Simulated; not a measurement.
**C: geometry relaxation (part 1 of 5)**

System: C (slab, 24 atoms in the cell).
Method: DFT PBEsol, scalar-relativistic, plane waves, PAW, no spin polarisation.

The structure derives from an entry of the Crystallography Open Database. The input holds or restrains some coordinates. Forces given for the steps count only the free coordinates. It belongs to a series of runs on one base structure; here: upper atoms moved at random (sigma 0.25 Å), then relaxed. Figures and captions count atoms from 1; the log counts them from 0 in places.

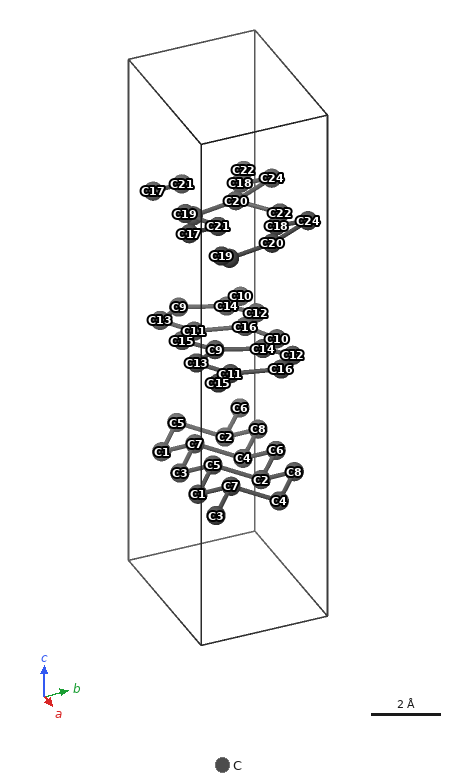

**Figure 1.** The starting structure (ball-and-stick view of the 2 × 1 repeat of the cell, with the vacuum cut short, seen slightly off an axis; atoms are numbered from 1 in the order of the input). An atom can appear more than once, as a periodic image.

**Summary**

- outcome: converged under the restraints of the input
- electrons treated: 96
- free energy: −5910.8362 eV
- work function, top face: 4.45 eV
- work function, bottom face: 5.04 eV
- Fermi energy: 1.000 eV
- gap on the k-point mesh: 0.01 eV
- final volume: 425.76 Å³
- work function (upper face): 4.45 eV
- largest force (length of the vector) at the end, held atoms and coordinates included: 8.827 eV/Å
- hardware: 2 threads of AMD EPYC (Zen 3), 32 GiB of memory available, shared host
- wall time: 31 min (CPU time 61 min)
- peak memory: 1.1 GiB

**Remarks**

The program warns: the exchange-correlation potential is rough where the density is thin.

**The input**
```yaml
crystal:
  lattice:
    - [4.9976299292, 0.0, 0.0]
    - [-2.4988149646, 4.3280744774, 0.0]
    - [0.0, 0.0, 19.6834504487]
  atoms:
    - { symbol: C, position: [0.3333333333, 0.1666666667, 0.3810307557] }
    - { symbol: C, position: [0.3333333333, 0.6666666667, 0.3810307557] }
    - { symbol: C, position: [0.8333333333, 0.1666666667, 0.3810307557] }
    - { symbol: C, position: [0.8333333333, 0.6666666667, 0.3810307557] }
    - { symbol: C, position: [0.1666666667, 0.3333333333, 0.4075817291] }
    - { symbol: C, position: [0.1666666667, 0.8333333333, 0.4075817291] }
    - { symbol: C, position: [0.6666666667, 0.3333333333, 0.4075817291] }
    - { symbol: C, position: [0.6666666667, 0.8333333333, 0.4075817291] }
    - { symbol: C, position: [0.178386703, 0.3458242777, 0.5852227182] }
    - { symbol: C, position: [0.1683880216, 0.8376572784, 0.5791579536] }
    - { symbol: C, position: [0.6576214456, 0.3307799816, 0.5802450744] }
    - { symbol: C, position: [0.6655892301, 0.8206950536, 0.5869236545] }
    - { symbol: C, position: [0.3313647628, 0.1559496227, 0.58335158] }
    - { symbol: C, position: [0.3398811351, 0.6787841348, 0.5823804205] }
    - { symbol: C, position: [0.8346430122, 0.185147352, 0.5838936051] }
    - { symbol: C, position: [0.8417956196, 0.6803241066, 0.5837017326] }
    - { symbol: C, position: [0.3203014312, 0.1032069211, 0.7836598627] }
    - { symbol: C, position: [0.3969790622, 0.7701771274, 0.7708671565] }
    - { symbol: C, position: [0.8837942261, 0.1955561541, 0.7819700905] }
    - { symbol: C, position: [0.7875618458, 0.6227452592, 0.7762287979] }
    - { symbol: C, position: [0.2223211484, 0.3582918197, 0.7770082956] }
    - { symbol: C, position: [0.1367570938, 0.8722557766, 0.7689988027] }
    - { symbol: C, position: [0.7244442559, 0.3043603815, 0.7631633721] }
    - { symbol: C, position: [0.7584612937, 0.9155752827, 0.795754678] }
basis:
  ecutwfc: 420
kpoints:
  mp_grid: { grid: [6, 6, 1] }
hamiltonian:
  xc: pbesol
scf:
  occupations: { method: gaussian, width: 0.05 }
output:
  forces: true
  eigenvalues: true
  write_density: true
  write_potential: true
  elf: true
  volumetric_format: npy
relax:
  adjacent_minimum: "off"
  f_tol: 0.02
  max_steps: 90
  constraints: [{ sites: [0, 1, 2, 3, 4, 5, 6, 7] }]
efield:
  axis: 3
  dipole_correction: true
  ramp_width: 0.04
```

Command:
```bash
dft run input.yaml --threads 2 --pin off --max-ram 5120MiB --backend cpu --events-out ev --progress --plain --runs-dir out
```

**The program's output**
```
Engine: dft, x86_64-unknown-linux-gnu
Pseudopotentials: kind: paw
Pseudopotential: C, paw, valence charge 4, recommended cutoff 420 eV (normal), C.paw
Functional definition: PBEsol
  exchange = pbesol_x
  correlation = pbesol_c
Crystal: 24 atoms, lattice volume = 425.755 Å³
Basis set: ecut = 420 eV, 8327 PW (Γ), exchange–correlation on 72×72×270 points (8 copies of the dense FFT grid, shifted against one another)
Bands: 72, of which v1, the nominal top of the filled ones, is band 48 counted from 1 (47 counted from 0)
Symmetry: 1 space group operations
Space group: P1 (ITA 1), of the structure as read, at distance tolerance 7.5e-5 Å
k-points: 20 of 36 (time reversal used)
Non-local potential: C, projectors of the file, l = 0: 2, l = 1: 2, l = 2: 1
PAW form: soft (Blöchl's): semilocal exchange-correlation on the pseudo side does not see the compensation charge
PAW frozen core: C, regenerated for the run's functional, and the local potential with it (the file was generated under x = pbe(κ = 0.804, μ = 0.2195149727645171), c = pbe(β = 0.06672455060314922))
PAW one-centre angular grid: C, 110 points (default); XC on 64 Gauss nodes
Initial density: superposition of atomic densities (neutral atoms: chi_scale 0, normalization atom), corrected by the library's trained network
Initial wavefunctions: pseudopotential atomic-orbital guess
Functional: x = pbesol(κ = 0.804, μ = 0.12345679012345678), c = pbesol(β = 0.046)
SCF iter   1: F=—  HF=-5893.291883 eV  |F-HF|=—  |Δ(HF+E_count)|=         —  Δρ=6.57e-3  dr2=2.07e-1  ethr=1.77e-3  p=0.062 e·Å  D=2.62e-2 V/Å  ΔV_dip=-0.52 eV  dr2_dipole=3.58e-3  V_vac-E_F(+/−)=4.53/5.04 eV  ⟨swp⟩=12.6  Hψ=9708  notcnv=0  defer=179
efield: sawtooth ramp at fractional position 0.0684 (placed from the atoms, in the widest stretch of the axis that holds none; the zero of the levels goes with the place), width 0.0400; the density the first Hamiltonian is built on has a dipole p = 0.062 e·Å; the dipole correction subtracts the counter field D = 2.62e-2 V/Å, which shifts the + side's vacuum level by -0.52 eV against the − side's; the planar-averaged density in the ramp window peaks in size at 2.0e-4 e/Å³
preconditioner: auto → Resta (q_TF=auto, 2.129 Å⁻¹)  ε∞=2.8  [insulator: Δε(μ)=0.257 eV  Ē_g=13.249 eV  σ=0.050 eV  W_gap=1.00  n_scr=66 (ndim 8)  ℏωp=17.6 eV  f_vac=0.432  D(μ)=0.00/eV (n_scr^D=0)  ε∞_Penn≈2.8  vacuum switching on, ρ_ref=1.3e-2 e/Å³]
SCF iter   2: F=—  HF=-5893.260089 eV  |F-HF|=—  |Δ(HF+E_count)|=   3.18e-2  Δρ=3.23e-3  dr2=3.90e-2  ethr=2.16e-4  p=0.071 e·Å  D=3.02e-2 V/Å  ΔV_dip=-0.59 eV  dr2_dipole=4.09e-4  V_vac-E_F(+/−)=4.47/5.06 eV  ⟨swp⟩=2.0  Hψ=2327  notcnv=0  defer=332
SCF iter   3: F=—  HF=-5893.257882 eV  |F-HF|=—  |Δ(HF+E_count)|=   2.21e-3  Δρ=1.78e-3  dr2=1.52e-2  ethr=4.06e-5  p=0.054 e·Å  D=2.29e-2 V/Å  ΔV_dip=-0.45 eV  dr2_dipole=1.22e-5  V_vac-E_F(+/−)=4.57/5.02 eV  ⟨swp⟩=2.0  Hψ=1964  notcnv=0  defer=332
SCF iter   4: F=—  HF=-5893.257568 eV  |F-HF|=—  |Δ(HF+E_count)|=   3.15e-4  Δρ=7.44e-4  dr2=3.78e-3  ethr=1.59e-5  p=0.042 e·Å  D=1.80e-2 V/Å  ΔV_dip=-0.35 eV  dr2_dipole=5.47e-4  V_vac-E_F(+/−)=4.63/4.98 eV  ⟨swp⟩=2.0  Hψ=1927  notcnv=0  defer=332
SCF iter   5: F=—  HF=-5893.257389 eV  |F-HF|=—  |Δ(HF+E_count)|=   1.79e-4  Δρ=3.05e-4  dr2=8.23e-4  ethr=3.93e-6  p=0.048 e·Å  D=2.02e-2 V/Å  ΔV_dip=-0.40 eV  dr2_dipole=2.09e-4  V_vac-E_F(+/−)=4.60/5.00 eV  ⟨swp⟩=2.0  Hψ=1778  notcnv=0  defer=334
SCF iter   6: F=—  HF=-5893.257427 eV  |F-HF|=—  |Δ(HF+E_count)|=   3.79e-5  Δρ=2.23e-4  dr2=4.41e-4  ethr=8.57e-7  p=0.044 e·Å  D=1.86e-2 V/Å  ΔV_dip=-0.37 eV  dr2_dipole=6.10e-5  V_vac-E_F(+/−)=4.61/4.98 eV  ⟨swp⟩=2.0  Hψ=1661  notcnv=0  defer=334
SCF iter   7: F=—  HF=-5893.257429 eV  |F-HF|=—  |Δ(HF+E_count)|=   2.29e-6  Δρ=9.35e-5  dr2=7.87e-5  ethr=4.59e-7  p=0.044 e·Å  D=1.86e-2 V/Å  ΔV_dip=-0.37 eV  dr2_dipole=1.14e-5  V_vac-E_F(+/−)=4.61/4.98 eV  ⟨swp⟩=1.0  Hψ=1139  notcnv=0  defer=334
iter 8 did not close the SCF: its close was put off until two iterations running show no level that it waits for move by more than its bar (scf_convergence_deferred on its scf_iter line)
SCF iter   8: F=-5893.257438 eV  HF=-5893.257438 eV  |F-HF|=7.59e-7  |Δ(HF+E_count)|=   9.63e-6  Δρ=2.87e-5  dr2=6.02e-6  ethr=1.04e-8  p=0.044 e·Å  D=1.86e-2 V/Å  ΔV_dip=-0.37 eV  dr2_dipole=4.29e-7  V_vac-E_F(+/−)=4.61/4.98 eV  ⟨swp⟩=28.7  Hψ=16229  notcnv=0
iter 9 did not close the SCF: its close was put off until two iterations running show no level that it waits for move by more than its bar (scf_convergence_deferred on its scf_iter line)
SCF iter   9: F=-5893.257441 eV  HF=-5893.257441 eV  |F-HF|=1.02e-7  |Δ(HF+E_count)|=   2.72e-6  Δρ=5.90e-6  dr2=2.03e-7  ethr=6.27e-9  p=0.044 e·Å  D=1.85e-2 V/Å  ΔV_dip=-0.36 eV  dr2_dipole=6.69e-8  V_vac-E_F(+/−)=4.61/4.98 eV  ⟨swp⟩=14.8  Hψ=11655  notcnv=0
SCF iter  10: F=-5893.257441 eV  HF=-5893.257441 eV  |F-HF|=2.70e-8  |Δ(HF+E_count)|=   2.10e-7  Δρ=3.18e-6  dr2=6.69e-8  ethr=2.12e-10  p=0.043 e·Å  D=1.85e-2 V/Å  ΔV_dip=-0.36 eV  dr2_dipole=1.27e-9  V_vac-E_F(+/−)=4.61/4.98 eV  ⟨swp⟩=11.1  Hψ=10510  notcnv=0
SCF 1 converged in 10 iterations: F = -5893.257441 eV  dr2 = 6.69e-8
  greatest PAW one-centre occupation: 0.738 electrons in one spin orbital (limit 2), on the C atom at site 18 (counted from 0), in its partial waves of l = 0
relax step   1: F+E_penalty+E_count = -5893.25744139 eV  Δ(F+E_penalty+E_count) = +0.000e0 eV  max|allowed force component| = 3.183e1 eV/Å  Δτ_max = 0.0000 Å  (10 SCF iters, dr2 threshold 1.00e-5 eV, accepted)
Initial density: handed on by an earlier stage of this run
Initial wavefunctions: those handed on with the density
iter 1 solved again at ethr=2.80e-3 eV; its pass at ethr=3.10e-3 eV (dr2=2.69e0 eV) is discarded
SCF iter   1: F=—  HF=-5906.348370 eV  |F-HF|=—  |Δ(HF+E_count)|=         —  Δρ=2.76e-2  dr2=2.72e0  ethr=2.80e-3  p=0.043 e·Å  D=1.85e-2 V/Å  ΔV_dip=-0.36 eV  dr2_dipole=4.69e-4  V_vac-E_F(+/−)=4.61/4.97 eV  ⟨swp⟩=1.0  Hψ=6498  notcnv=0  defer=248
efield: sawtooth ramp at fractional position 0.0684 (handed on by an earlier solve), width 0.0400; the density the first Hamiltonian is built on has a dipole p = 0.043 e·Å; the dipole correction subtracts the counter field D = 1.85e-2 V/Å, which shifts the + side's vacuum level by -0.36 eV against the − side's; the planar-averaged density in the ramp window peaks in size at 5.4e-7 e/Å³
preconditioner: auto → Resta (q_TF=auto, 2.129 Å⁻¹)  ε∞=2.7  [insulator: Δε(μ)=0.180 eV  Ē_g=13.554 eV  σ=0.050 eV  W_gap=0.99  n_scr=66 (ndim 8)  ℏωp=17.6 eV  f_vac=0.436  D(μ)=0.10/eV (n_scr^D=0)  ε∞_Penn≈2.7  vacuum switching on, ρ_ref=1.3e-2 e/Å³]
SCF iter   2: F=—  HF=-5905.588365 eV  |F-HF|=—  |Δ(HF+E_count)|=   7.60e-1  Δρ=1.14e-2  dr2=2.71e-1  ethr=2.80e-3  p=0.053 e·Å  D=2.26e-2 V/Å  ΔV_dip=-0.44 eV  dr2_dipole=2.29e-4  V_vac-E_F(+/−)=4.53/4.98 eV  ⟨swp⟩=2.0  Hψ=2204  notcnv=0  defer=248
SCF iter   3: F=—  HF=-5905.521946 eV  |F-HF|=—  |Δ(HF+E_count)|=   6.64e-2  Δρ=4.78e-3  dr2=4.85e-2  ethr=2.82e-4  p=0.046 e·Å  D=1.94e-2 V/Å  ΔV_dip=-0.38 eV  dr2_dipole=6.53e-4  V_vac-E_F(+/−)=4.57/4.96 eV  ⟨swp⟩=2.0  Hψ=2632  notcnv=0  defer=325
SCF iter   4: F=—  HF=-5905.515147 eV  |F-HF|=—  |Δ(HF+E_count)|=   6.80e-3  Δρ=1.94e-3  dr2=2.87e-2  ethr=5.06e-5  p=0.063 e·Å  D=2.66e-2 V/Å  ΔV_dip=-0.52 eV  dr2_dipole=6.44e-3  V_vac-E_F(+/−)=4.49/5.01 eV  ⟨swp⟩=2.0  Hψ=2247  notcnv=0  defer=325
SCF iter   5: F=—  HF=-5905.512580 eV  |F-HF|=—  |Δ(HF+E_count)|=   2.57e-3  Δρ=9.82e-4  dr2=1.19e-2  ethr=2.99e-5  p=0.041 e·Å  D=1.73e-2 V/Å  ΔV_dip=-0.34 eV  dr2_dipole=3.36e-3  V_vac-E_F(+/−)=4.59/4.93 eV  ⟨swp⟩=2.0  Hψ=1708  notcnv=0  defer=325
SCF iter   6: F=—  HF=-5905.511411 eV  |F-HF|=—  |Δ(HF+E_count)|=   1.17e-3  Δρ=3.04e-4  dr2=5.31e-4  ethr=1.24e-5  p=0.048 e·Å  D=2.06e-2 V/Å  ΔV_dip=-0.40 eV  dr2_dipole=9.77e-5  V_vac-E_F(+/−)=4.56/4.96 eV  ⟨swp⟩=1.0  Hψ=1606  notcnv=0  defer=325
SCF iter   7: F=—  HF=-5905.511435 eV  |F-HF|=—  |Δ(HF+E_count)|=   2.34e-5  Δρ=1.26e-4  dr2=9.24e-5  ethr=1.04e-7  p=0.050 e·Å  D=2.14e-2 V/Å  ΔV_dip=-0.42 eV  dr2_dipole=2.51e-6  V_vac-E_F(+/−)=4.55/4.97 eV  ⟨swp⟩=26.4  Hψ=17136  notcnv=0
SCF iter   8: F=-5905.511431 eV  HF=-5905.511430 eV  |F-HF|=7.87e-7  |Δ(HF+E_count)|=   4.55e-6  Δρ=3.86e-5  dr2=7.44e-6  ethr=9.63e-8  p=0.050 e·Å  D=2.11e-2 V/Å  ΔV_dip=-0.42 eV  dr2_dipole=5.20e-7  V_vac-E_F(+/−)=4.55/4.97 eV  ⟨swp⟩=15.1  Hψ=13855  notcnv=0
SCF 2 converged in 8 iterations: F = -5905.511431 eV  dr2 = 7.44e-6
  greatest PAW one-centre occupation: 0.690 electrons in one spin orbital (limit 2), on the C atom at site 18 (counted from 0), in its partial waves of l = 0
relax step   2: F+E_penalty+E_count = -5905.51143082 eV  Δ(F+E_penalty+E_count) = -1.225e1 eV  max|allowed force component| = 9.776e0 eV/Å  Δτ_max = 0.1967 Å  (8 SCF iters, dr2 threshold 1.00e-4 eV, accepted)
[... from here on the SCF iterations and repeated set-up lines of each step are left out, up to the last step ...]
SCF 3 converged in 7 iterations: F = -5910.158852 eV  dr2 = 2.52e-6
relax step   3: F+E_penalty+E_count = -5910.15885218 eV  Δ(F+E_penalty+E_count) = -4.647e0 eV  max|allowed force component| = 2.611e0 eV/Å  Δτ_max = 0.1950 Å  (7 SCF iters, dr2 threshold 1.00e-4 eV, accepted)
SCF 4 converged in 8 iterations: F = -5910.623418 eV  dr2 = 1.41e-5
relax step   4: F+E_penalty+E_count = -5910.62341838 eV  Δ(F+E_penalty+E_count) = -4.646e-1 eV  max|allowed force component| = 1.495e0 eV/Å  Δτ_max = 0.1711 Å  (8 SCF iters, dr2 threshold 1.00e-4 eV, accepted)
SCF 5 converged in 6 iterations: F = -5910.715673 eV  dr2 = 1.47e-5
relax step   5: F+E_penalty+E_count = -5910.71567347 eV  Δ(F+E_penalty+E_count) = -9.226e-2 eV  max|allowed force component| = 6.190e-1 eV/Å  Δτ_max = 0.0507 Å  (6 SCF iters, dr2 threshold 1.00e-4 eV, accepted)
SCF 6 converged in 6 iterations: F = -5910.730247 eV  dr2 = 4.74e-6
relax step   6: F+E_penalty+E_count = -5910.73024702 eV  Δ(F+E_penalty+E_count) = -1.457e-2 eV  max|allowed force component| = 4.709e-2 eV/Å  Δτ_max = 0.0175 Å  (6 SCF iters, dr2 threshold 6.57e-5 eV, accepted)
SCF 7 converged in 5 iterations: F = -5910.730252 eV  dr2 = 1.64e-8
relax step   7: F+E_penalty+E_count = -5910.73025229 eV  Δ(F+E_penalty+E_count) = -5.271e-6 eV  max|allowed force component| = 4.705e-2 eV/Å  Δτ_max = 0.0000 Å  (5 SCF iters, accepted)
SCF 8 converged in 8 iterations: F = -5910.730624 eV  dr2 = 5.26e-8
relax step   8: F+E_penalty+E_count = -5910.73062388 eV  Δ(F+E_penalty+E_count) = -3.716e-4 eV  max|allowed force component| = 2.262e-2 eV/Å  Δτ_max = 0.0219 Å  (8 SCF iters, accepted)
SCF 9 converged in 9 iterations: F = -5910.730777 eV  dr2 = 1.01e-9
relax step   9: F+E_penalty+E_count = -5910.73077671 eV  Δ(F+E_penalty+E_count) = -1.528e-4 eV  max|allowed force component| = 9.997e-3 eV/Å  Δτ_max = 0.0168 Å  (9 SCF iters, accepted)
SCF 10 converged in 8 iterations: F = -5910.731088 eV  dr2 = 5.90e-8
relax step  10: F+E_penalty+E_count = -5910.73108844 eV  Δ(F+E_penalty+E_count) = -3.117e-4 eV  max|allowed force component| = 3.797e-2 eV/Å  Δτ_max = 0.0362 Å  (8 SCF iters, accepted)
SCF 11 converged in 10 iterations: F = -5910.734520 eV  dr2 = 4.89e-8
relax step  11: F+E_penalty+E_count = -5910.73452013 eV  Δ(F+E_penalty+E_count) = -3.432e-3 eV  max|allowed force component| = 1.733e-1 eV/Å  Δτ_max = 0.1951 Å  (10 SCF iters, accepted)
SCF 12 converged in 7 iterations: F = -5910.741854 eV  dr2 = 1.40e-5
relax step  12: F+E_penalty+E_count = -5910.74185404 eV  Δ(F+E_penalty+E_count) = -7.334e-3 eV  max|allowed force component| = 2.224e-1 eV/Å  Δτ_max = 0.1946 Å  (7 SCF iters, dr2 threshold 3.00e-5 eV, accepted)
SCF 13 converged in 6 iterations: F = -5910.748296 eV  dr2 = 4.43e-5
relax step  13: F+E_penalty+E_count = -5910.74829569 eV  Δ(F+E_penalty+E_count) = -6.442e-3 eV  max|allowed force component| = 2.416e-1 eV/Å  Δτ_max = 0.1973 Å  (6 SCF iters, dr2 threshold 4.95e-5 eV, accepted)
SCF 14 converged in 6 iterations: F = -5910.758795 eV  dr2 = 1.17e-5
relax step  14: F+E_penalty+E_count = -5910.75879503 eV  Δ(F+E_penalty+E_count) = -1.050e-2 eV  max|allowed force component| = 2.036e-1 eV/Å  Δτ_max = 0.1949 Å  (6 SCF iters, dr2 threshold 5.84e-5 eV, accepted)
SCF 15 converged in 6 iterations: F = -5910.768624 eV  dr2 = 2.80e-5
relax step  15: F+E_penalty+E_count = -5910.76862437 eV  Δ(F+E_penalty+E_count) = -9.829e-3 eV  max|allowed force component| = 1.725e-1 eV/Å  Δτ_max = 0.1915 Å  (6 SCF iters, dr2 threshold 2.94e-5 eV, accepted)
SCF 16 converged in 7 iterations: F = -5910.777813 eV  dr2 = 9.06e-6
relax step  16: F+E_penalty+E_count = -5910.77781335 eV  Δ(F+E_penalty+E_count) = -9.189e-3 eV  max|allowed force component| = 8.361e-2 eV/Å  Δτ_max = 0.1927 Å  (7 SCF iters, dr2 threshold 2.11e-5 eV, accepted)
SCF 17 converged in 8 iterations: F = -5910.781942 eV  dr2 = 8.24e-7
relax step  17: F+E_penalty+E_count = -5910.78194227 eV  Δ(F+E_penalty+E_count) = -4.129e-3 eV  max|allowed force component| = 1.146e-1 eV/Å  Δτ_max = 0.1903 Å  (8 SCF iters, dr2 threshold 1.64e-6 eV, accepted)
SCF 18 converged in 9 iterations: F = -5910.788934 eV  dr2 = 2.48e-9
relax step  18: F+E_penalty+E_count = -5910.78893422 eV  Δ(F+E_penalty+E_count) = -6.992e-3 eV  max|allowed force component| = 2.132e-1 eV/Å  Δτ_max = 0.1354 Å  (9 SCF iters, dr2 threshold 3.09e-6 eV, accepted)
SCF 19 converged in 6 iterations: F = -5910.804575 eV  dr2 = 2.03e-5
relax step  19: F+E_penalty+E_count = -5910.80457534 eV  Δ(F+E_penalty+E_count) = -1.564e-2 eV  max|allowed force component| = 1.353e-1 eV/Å  Δτ_max = 0.1964 Å  (6 SCF iters, dr2 threshold 4.55e-5 eV, accepted)
SCF 20 converged in 9 iterations: F = -5910.816887 eV  dr2 = 5.45e-8
relax step  20: F+E_penalty+E_count = -5910.81688669 eV  Δ(F+E_penalty+E_count) = -1.231e-2 eV  max|allowed force component| = 2.823e-2 eV/Å  Δτ_max = 0.1949 Å  (9 SCF iters, dr2 threshold 7.38e-6 eV, accepted)
SCF 21 converged in 9 iterations: F = -5910.821734 eV  dr2 = 3.38e-8
relax step  21: F+E_penalty+E_count = -5910.82173399 eV  Δ(F+E_penalty+E_count) = -4.847e-3 eV  max|allowed force component| = 6.687e-2 eV/Å  Δτ_max = 0.1915 Å  (9 SCF iters, accepted)
SCF 22 converged in 15 iterations: F = -5910.788479 eV  dr2 = 1.87e-10
relax step  22: F+E_penalty+E_count = -5910.78847919 eV  Δ(F+E_penalty+E_count) = +3.325e-2 eV  max|allowed force component| = 9.413e-1 eV/Å  Δτ_max = 0.1950 Å  (15 SCF iters, rejected (line search))
SCF 23 converged in 11 iterations: F = -5910.822776 eV  dr2 = 4.41e-10
relax step  23: F+E_penalty+E_count = -5910.82277577 eV  Δ(F+E_penalty+E_count) = -1.042e-3 eV  max|allowed force component| = 7.334e-2 eV/Å  Δτ_max = 0.0607 Å  (11 SCF iters, accepted)
SCF 24 converged in 9 iterations: F = -5910.824097 eV  dr2 = 2.67e-9
relax step  24: F+E_penalty+E_count = -5910.82409729 eV  Δ(F+E_penalty+E_count) = -1.322e-3 eV  max|allowed force component| = 4.354e-2 eV/Å  Δτ_max = 0.0694 Å  (9 SCF iters, dr2 threshold 5.38e-6 eV, accepted)
SCF 25 converged in 10 iterations: F = -5910.825619 eV  dr2 = 1.21e-9
relax step  25: F+E_penalty+E_count = -5910.82561908 eV  Δ(F+E_penalty+E_count) = -1.522e-3 eV  max|allowed force component| = 3.885e-2 eV/Å  Δτ_max = 0.1483 Å  (10 SCF iters, dr2 threshold 6.68e-7 eV, accepted)
SCF 26 converged in 10 iterations: F = -5910.826901 eV  dr2 = 2.78e-9
```
